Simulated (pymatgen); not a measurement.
# Site occupancy in a powder pattern: W for Mo in HgMo₆S₈

HgMo₆S₈, trigonal, space group R3̄ (No. 148), with a = 9.553 Å and c = 10.813 Å (computed by DFT). Kinematic patterns for neutrons of 1.494 Å, with 50 % of the Mo atoms replaced at random by W. Each pattern is scaled to its strongest line.

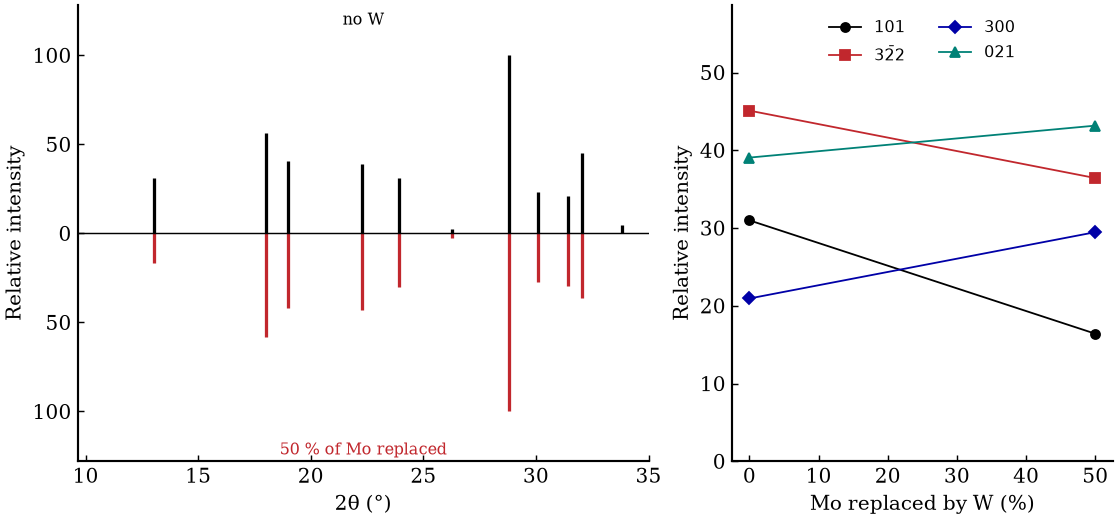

(101) at 13.05° changes most, from 31 % of the strongest line to 16 %. The cell was kept fixed, so the lines stay where they are; in a real solid solution the lattice constants would change too and shift them. The structure is taken as given: this run doesn't tell whether it is the form that the compound takes at room conditions.

What the underlying runs cost (pymatgen, neutron powder pattern, HgMo6S8): 2 runs, 2.8 to 3.4 s each, on 1 thread of Arm Neoverse N1, shared host.
